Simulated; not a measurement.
# FeAsS (P2_1/c): Sb_S, q = +1, part 2 of 2

One charge state (+1) of a substitutional impurity in FeAsS (P2_1/c), run in a cell of 24 host atoms with 1 S taken out and 1 Sb put in.

Plane-wave PAW DFT, LDA; relaxation and single points of a defect supercell at fixed charge in a uniform background.

So far: The starting structure; Relaxation, LDA.

**2. Relaxation, LDA (continued)**

Level of this step: plane-wave PAW DFT, LDA; relaxation of all atoms of a defect supercell at fixed charge in a uniform background; PAW set soft_1.

Relaxation path:

```
step  energy less that of the first step (eV)  largest force component (eV/Å)
   1                                   0.0000                          6.1832
   2                                  -1.9659                          0.7993
   3                                  -2.1443                          0.6440
   4                                  -2.1358                          0.4299
   5                                  -2.2021                          0.0590
   6                                  -2.2036                          0.0295
   7                                  -2.2039                          0.0092
```

Relaxation step 4 was tried and not accepted.

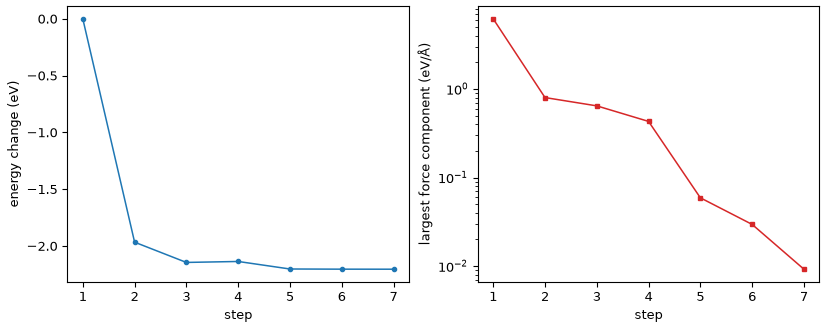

Energy and largest force along the relaxation.

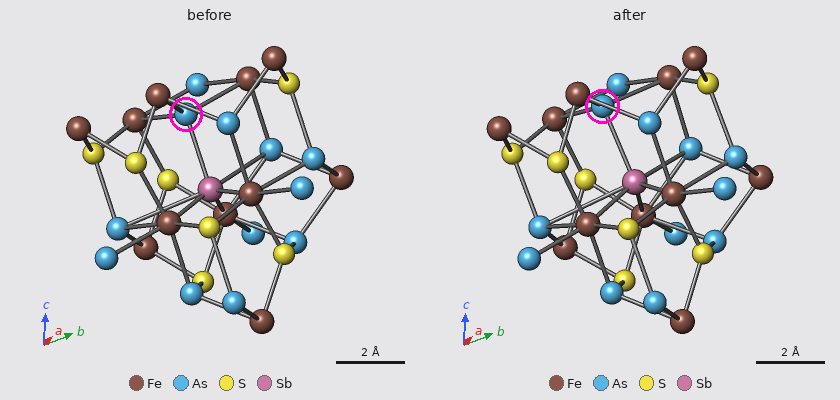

Before and after: the atoms that start within 5 Å of the centre. As11, which moves most, is ringed if it is among them.

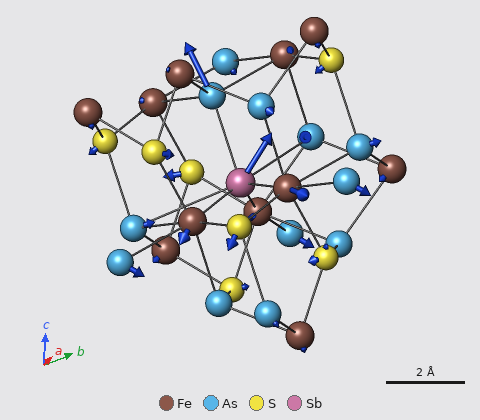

Displacements in the relaxation from the typed sites near the centre, exaggerated, the mean shift taken out; the longest in the cell stands for 0.24 Å.

The atoms that moved most (Å, from the sites as typed, ahead of the random displacement, the mean shift of all atoms taken out):

```
atom      dx      dy      dz  length
As11   0.140   0.137  -0.138   0.240
Sb24   0.214   0.054   0.057   0.229
 Fe8  -0.078   0.074   0.161   0.193
 Fe1   0.007  -0.130  -0.139   0.191
 Fe6  -0.095   0.003   0.003   0.095
 S19  -0.046   0.016  -0.077   0.091
 S18  -0.088  -0.011  -0.002   0.089
As12  -0.004  -0.050   0.066   0.083
```

The relaxed structure:

```xyz
24
Lattice="-2.1057 5.5442 5.2296 3.5086 0.0000 5.2021 5.6143 5.5442 -0.0275" Properties=species:S:1:pos:R:3 pbc="T T T"
Fe    4.2805    2.6941    6.1104
Fe    4.2733    8.3741    6.2324
Fe    2.7118    2.7249    4.1313
Fe    2.7311    8.2431    4.1493
Fe    3.8288    5.5790    1.5199
Fe    1.6008    5.5984    6.7579
Fe    5.3139    5.5110    3.6247
Fe    3.1420    5.5664    9.0251
As    2.8742    3.4630    1.8582
As    6.3499    9.0566    7.1220
As    5.3660    6.4183    5.7162
As   -0.3916    6.2313    5.9484
As    7.3957    4.7911    4.5319
As    1.8240    4.8088    4.5878
As    0.6480    2.0434    3.2479
As    4.1513    7.5869    8.5210
S     3.2961    6.2818    3.4819
S     1.1458    6.2753    8.7380
S     4.6895    3.5308    4.1884
S     4.6916    9.0895    4.2463
S     2.3056    2.0252    6.1566
S     2.3168    7.5287    6.1553
S     5.8220    4.7861    1.6945
Sb    3.8968    4.8560    6.9374
```

The largest force component ends at 0.0092 eV/Å, within the tolerance of 0.02 eV/Å. The energy fell by 2.20 eV, counted from the randomly displaced start.

Neighbours of Sb24 at the end:

```
atom  distance (Å)
 Fe8         2.331
 Fe1         2.346
 Fe6         2.420
As11         2.468
 As9         2.852
As14         3.134
 S20         3.143
 S19         3.153
As16         3.167
 S22         3.202
As15         3.204
```

**3. Single point**

Defect states can disperse in a cell of this size, so the energy is taken again at a 2×2×2 shifted mesh, on the relaxed structure. This run also reports how far each state near the gap is spread.

The sampling is now a 2×2×2 shifted mesh.

Input file qp1.point/input.yaml:

```yaml
crystal:
  checkpoint: "../qp1.relax.run"
  host: checkpoint
total_charge: 1
basis:
  ecutwfc: 420
  xc_grid: 2
hamiltonian:
  xc: lda
  pseudopotentials: { kind: paw, paw: { folder: soft_1 }, xc_functional: pbe }
kpoints:
  mp_grid: { grid: [2, 2, 2], shift: [0.5, 0.5, 0.5] }
scf:
  occupations: { method: fermi_dirac, width: 0.01 }
  max_iter: 60
output:
  forces: true
  eigenvalues: true
  charged_corrections:
    epsilon: [[21.97, 0.0, -0.06], [0.0, 24.24, 0.0], [-0.06, 0.0, 22.15]]
    static_epsilon: [[32.93, 0.0, -0.44], [0.0, 35.91, 0.0], [-0.44, 0.0, 34.34]]
    defect_position: [0.518712, 0.804266, 0.347379]
  eigenstates: { localisation: true }
  populations: true
  band_densities: [{ bands: [v1, v1] }, { bands: [c1, c1] }]
  write_density: true
  write_potential: true
  volumetric_format: npy
checkpoint:
  write: "../qp1.point.run"
  compress: false
  write_wavefunctions: false
  write_every: 100000
```

Command:

```sh
> dft run input.yaml --threads 4 --pin off --max-ram 15073MiB --backend cpu --events-out ev --progress --plain --runs-dir out
```

Numbers of over 12 decimals in the logs are rounded to 6 here.

Output:

```text
[...]
crystal.checkpoint: the structure is that of <dir>, a `relax` run, at its step 7: its result, under lda at a charge of 1 e; 24 atoms read, 0 with a starting moment; no density is read with it (checkpoint.read); crystal.structure_sha256 for this input is
[...]
Crystal: 24 atoms, lattice volume = 324.920 Å³
Basis set: ecut = 420 eV, 6375 PW (Γ), exchange–correlation on 108×90×108 points (8 copies of the dense FFT grid, shifted against one another)
Bands: 183, of which v1, the nominal top of the filled ones, is band 152 counted from 1 (151 counted from 0)
Symmetry: 1 space group operations
[...]
k-points: 4 of 8 (time reversal used)
[...]
SCF iter   1: F=—  HF=-86047.715561 eV  |F-HF|=—  |Δ(HF+E_count)|=         —  Δρ=3.09e-1  dr2=3.97e2  ethr=3.10e-3  ⟨swp⟩=6.5  Hψ=2849  notcnv=0  defer=4
[...]
SCF iter  12: F=-85999.642029 eV  HF=-85999.642029 eV  |F-HF|=6.55e-8  |Δ(HF+E_count)|=   4.63e-8  Δρ=4.66e-6  dr2=6.68e-8  ethr=3.29e-11  ⟨swp⟩=17.5  Hψ=6676  notcnv=0
SCF 1 converged in 12 iterations: F = -85999.642029 eV  dr2 = 6.68e-8
[...]
SCF converged after 12 iterations
Free energy (F): -85999.642029 eV
[...]
Internal energy: -85999.632716 eV  (E = F + TS)
E sigma→0 (E₀):  -85999.637372 eV
Entropy (-TS):   -0.009313 eV (-0.388 meV/atom)
Fermi energy:    14.690056 eV
[...]
--- Forces (eV/Å), atoms counted from 1 ---
  atom   1  Fe     0.26848443    -0.13113636     0.24753371
  atom   2  Fe     0.11596999     0.00452736     0.17962648
  [... 3 atoms left out ...]
  atom   6  Fe    -0.13869644     0.28539921     0.38805483
  [... 1 atom left out ...]
  atom   8  Fe     0.23862719    -0.33504410    -0.33216404
  atom   9  As     0.04386260    -0.10973312     0.26250024
  [... 1 atom left out ...]
  atom  11  As     0.31082667     0.39589966     0.14937864
  [... 2 atoms left out ...]
  atom  14  As    -0.29018767    -0.12858423    -0.41473708
  [... 4 atoms left out ...]
  atom  19  S      0.14895683    -0.06098522     0.35878208
  atom  20  S      0.09509440     0.08199192     0.31959307
  [... 1 atom left out ...]
  atom  22  S     -0.14658626     0.03651309    -0.44937653
  [... 1 atom left out ...]
  atom  24  Sb    -0.78781235    -0.22253207    -0.02947373
  max |Σ_I F_I| component: 2.77e-5 eV/Å
[...]
F Makov-Payne    = n/a  (the rows are of the electrons' constant alone; dft place-levels tells what screens the charge)
[...]
--- Band table (eV) ---
[...]
[... further k-points left out ...]
--- Löwdin populations: 24 sites ---
  site symbol       q [e]
     0     Fe     15.7139
     1     Fe     15.6736
  [... 3 atoms left out ...]
     5     Fe     15.7385
  [... 1 atom left out ...]
     7     Fe     15.7399
     8     As     15.0038
  [... 1 atom left out ...]
    10     As     15.0639
  [... 2 atoms left out ...]
    13     As     15.0025
  [... 4 atoms left out ...]
    18      S      5.9056
    19      S      5.9188
  [... 1 atom left out ...]
    21      S      5.9098
  [... 1 atom left out ...]
    23     Sb     14.6015
  spilling = 0.008227 (of n_electrons = 304.000000)
--- Band densities, each state counted as filled ---
  window                                       electrons  max residual (eV)  cut levels
  bands: [v1, v1]                               2.000000             2.5e-9           0
  bands: [c1, c1]                               2.000000             3.4e-4           0
```

Run time: 33 s. Hardware: 4 threads of Arm Neoverse N1, shared host; peak memory 1.4 GiB.

The column dr2 measures how far the density is from self-consistency, as an energy; F and HF (Harris–Foulkes) agree once it is small.

Under LDA at a 2×2×2 shifted mesh the largest force component on this structure is 0.79 eV/Å, so it isn't at rest in these settings.

From eigenstates.tsv, first k-point; energies on the run's zero. The participation number counts the atoms that a state is spread over, of 24; bands count from 0.

```
spin  band  energy (eV)  occupation  participation  largest share on  share
both   146       14.209        2.00            8.7               Fe3   0.21
both   147       14.238        2.00           14.5               Fe4   0.14
both   148       14.310        2.00           11.5               Fe5   0.16
both   149       14.427        2.00           11.3               Fe7   0.15
both   150       14.472        2.00           13.2               Fe6   0.12
both   151       14.520        2.00           11.8               Fe8   0.16
both   152       14.813        0.00           12.3               Fe1   0.19
both   153       15.623        0.00           11.3               Fe2   0.15
both   154       15.693        0.00           14.2               Fe1   0.11
both   155       15.869        0.00           14.2               Fe5   0.12
both   156       15.978        0.00           14.4               Fe3   0.12
```

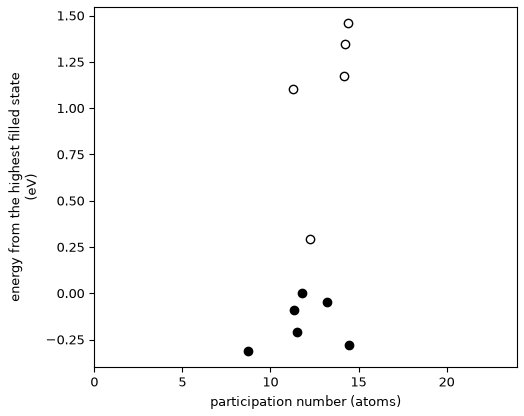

States next to the filling edge at the first k-point: energy against spread. Filled marks are occupied, open marks empty.

Valence electrons by atom (Löwdin), nearest atoms first, with the excess over far atoms of the same element, which can also hold differences between inequivalent host sites (the log counts sites from 0):

```
atom  distance from the centre (Å)  electrons  excess
Sb24                          0.23     14.602       -
 Fe6                          2.23     15.738   0.058
 Fe1                          2.33     15.714   0.034
 Fe8                          2.33     15.740   0.060
As11                          2.61     15.064   0.102
As14                          2.95     15.003   0.041
 As9                          3.02     15.004   0.042
 S20                          3.08      5.919  -0.003
```

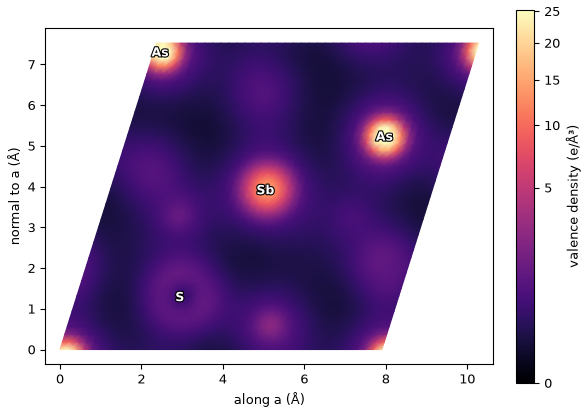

Valence density in the ac plane at fractional y = 0.804, through the centre, with atoms of As and S and Sb within 0.45 Å of it. It is the smooth field of the valence electrons, not physical close to the nuclei. The colour scale is stretched toward low values.

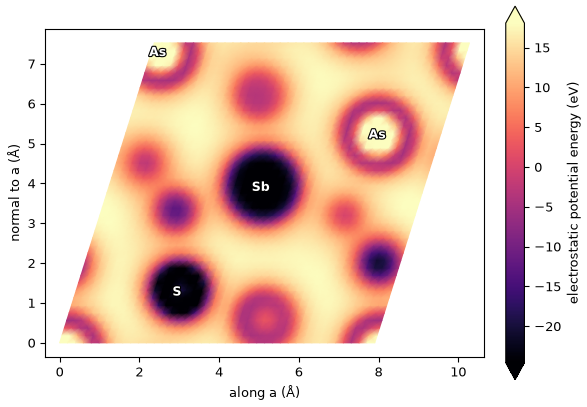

Electrostatic potential energy in the ac plane at fractional y = 0.804, through the centre, with atoms of As and S and Sb within 0.45 Å of it. With pseudopotentials it is smooth inside the atoms' cores, unlike the true potential.

**4. A series in cutoff**

qp1.s0/input.yaml, as its differences from qp1.point/input.yaml of step 3:

```diff
@@ -5,3 +5,3 @@
 basis:
-  ecutwfc: 420
+  ecutwfc: 200
   xc_grid: 2
@@ -22,10 +22,4 @@
     defect_position: [0.518712, 0.804266, 0.347379]
-  eigenstates: { localisation: true }
-  populations: true
-  band_densities: [{ bands: [v1, v1] }, { bands: [c1, c1] }]
-  write_density: true
-  write_potential: true
-  volumetric_format: npy
 checkpoint:
-  write: "../qp1.point.run"
+  write: "../qp1.s0.run"
   compress: false
```

Single points on the same structure, on Arm Neoverse N1, shared host:

```
setting  threads  energy less the last (eV)  largest force (eV/Å)  SCF cycles  time  peak memory (GiB)
    200        4                   149.2244                 1.603          12  12 s               0.72
    300        4                     3.4975                 0.780          12  20 s               0.98
    520        4                     0.0151                 0.788          12  39 s                1.7
    600        4                     0.0079                 0.788          12  46 s                2.0
    700        4                     0.0016                 0.788          12  57 s                2.4
    800        4                     0.0000                 0.788          12  71 s                2.8
```

From the caveats of place-levels on the LDA run of this state at a 2×2×2 shifted mesh, each cut to its opening words:

- charge +1: it parts from the run at its places by a charge that spreads by about 2.2 Å along one vector (0.9 Å or more is wide), by its potential at epsilon [[21.97, 0, [...]
- charge +1: the host's ions (past the first shell or, of a walk that freed a part, those that it held) aren't shown at rest: they stand up to 0.102 Å off their sites, 1.12 [...]
- charge +1: its displacements don't fall off away from the defect: farther atoms stand 0.048 Å off the host's places

**5. Results**

```json
{
 "charge": "+1",
 "total moment": "none, the run has no spin polarisation",
 "energy gained in the first finished relaxation of this state as set up": "2.20 eV, from the randomly displaced start",
 "largest displacement from the ideal sites": "0.24 Å",
 "neighbours of Sb24": "Fe 2.33, Fe 2.35, Fe 2.42, As 2.47, As 2.85, As 3.13, S 3.14, S 3.15, As 3.17 Å",
 "move of Sb24 off its site": "0.23 Å",
 "states at the filling edge": "filled in part"
}
```

What this shows: At charge +1 the cell relaxes by 2.20 eV from its start (a figure that depends in part on that start) in its first finished relaxation; after the last one (LDA) atoms stand up to 0.24 Å from the ideal sites. place-levels (LDA) holds charge +1 at 2 μB (lowest) and 0 μB (0.02 eV over the lowest), and puts (+1/0) at -0.04 eV above the valence top, with a gap of 0.79 eV. The energy fell by 2.204 eV from the randomly displaced start; against the sites as typed, As11 ends farthest off, by 0.24 Å, once the mean shift is taken out. Under LDA at a 2×2×2 shifted mesh, some levels at the filling edge are filled in part, under a smearing of 0.01 eV. Limits: the images are only 6.3 Å apart; LDA makes the gap too small and tends to spread out bound carriers; spin–orbit coupling, which can matter with heavy atoms, is left out; force components of up to 0.79 eV/Å remain in a run at the final settings.

[Logs are printed without paths, hosts, clocks, repeated set-up lines and the standing remarks that a program may print on its own settings, such as how far it seeks lower states.]

[Hosts, paths, dates, database ids (printed as entryN), source tags and the programs' standing remarks are cut or masked in the printed files.]

[A defect's name tells the site on which it was built; relaxed atoms can leave that site.]

[For some hosts the program warned that the k-mesh of the response run may be too coarse for force constants and the static dielectric constant; such warnings are not shown here.]
